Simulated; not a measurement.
# BaO: density of states around the gap, and what it means for S

BaO, hexagonal, space group P6₃/mmc (No. 194), with a = 3.703 Å and c = 6.472 Å. Bands from the unnamed code (LDA, 18 × 18 × 10 k-points) were interpolated to a fine mesh. The Boltzmann equation is solved for rigid bands with a constant relaxation time τ.

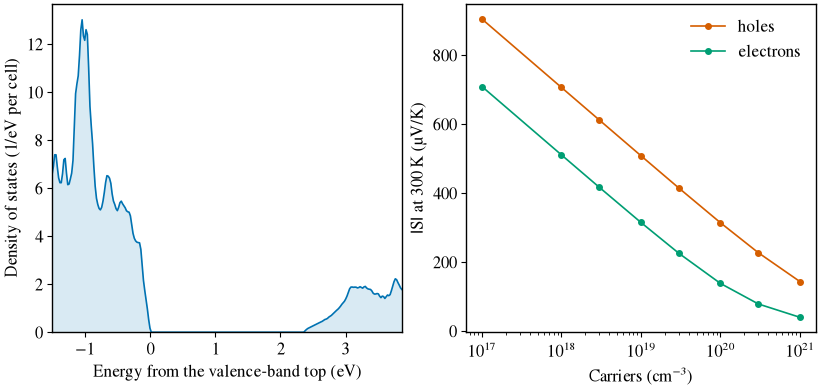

The computed gap is 2.37 eV; gaps from LDA are as a rule too small. Within 0.3 eV of the edges of the gap the cell has 0.86 states below and 0.085 above, both spins counted. Where an edge holds more states, the same number of carriers leaves the Fermi level further out of the band, so |S| is larger for holes: 314 against 138 µV/K for electrons at 10²⁰ cm⁻³. BaO normally takes another structure (Fm3̄m).

Measured cost of this study's runs, whether or not they are used above (unnamed code, LDA, BaO, 4 atoms, cutoff 420 eV), all on 2 threads of Arm Neoverse V2, shared host:

| run | k-mesh | dense mesh | runs | wall time |
| --- | --- | --- | --- | --- |
| SCF | 6×6×4 | – | 1 | 1.5 s |
| cell relaxation | 9×9×4 | – | 3 | 3.4 to 12 s each |
| SCF | 9×9×4 | – | 1 | 2.3 s |
| SCF, dense-mesh levels and bands, from a saved state | 9×9×4 | 18×18×10 | 1 | 12 s |
| SCF and states at listed k-points, from a saved state | 9×9×4 | – | 1 | 9 s |
